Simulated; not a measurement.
# Counting the atoms in a cell of LaI₃

LaI₃ in the orthorhombic space group Cmcm, a = 4.397 Å, b = 13.841 Å and c = 10.003 Å. This is the relaxed structure, by PBE with D4 dispersion.

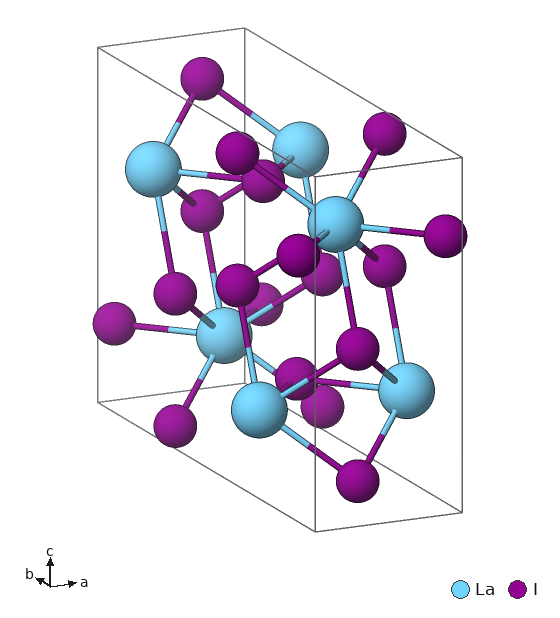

The picture shows more atoms than one cell owns: a corner is shared by eight cells, an edge by four and a face by two. That gives:

```
element      place  drawn  share of each  atoms
     La  on a face      4            1/2      2
     La     inside      2              1      2
      I  on a face     12            1/2      6
      I     inside      6              1      6
```

So the cell holds 4 La and 12 I, which is four formula units of LaI₃.

Its volume is 608.78 Å³ and the atoms in it weigh 2078.48 u, so the density is 2078.48 × 1.6605 / 608.78 = 5.67 g/cm³.

Whether LaI₃ takes this structure at room conditions isn't tested here.

The run (cell relaxation, PBE+D4, LaI3, 8 atoms, k-mesh 6×6×4, cutoff 420 eV) took 60 s on 8 threads of Intel Xeon at 2.70GHz, shared host.
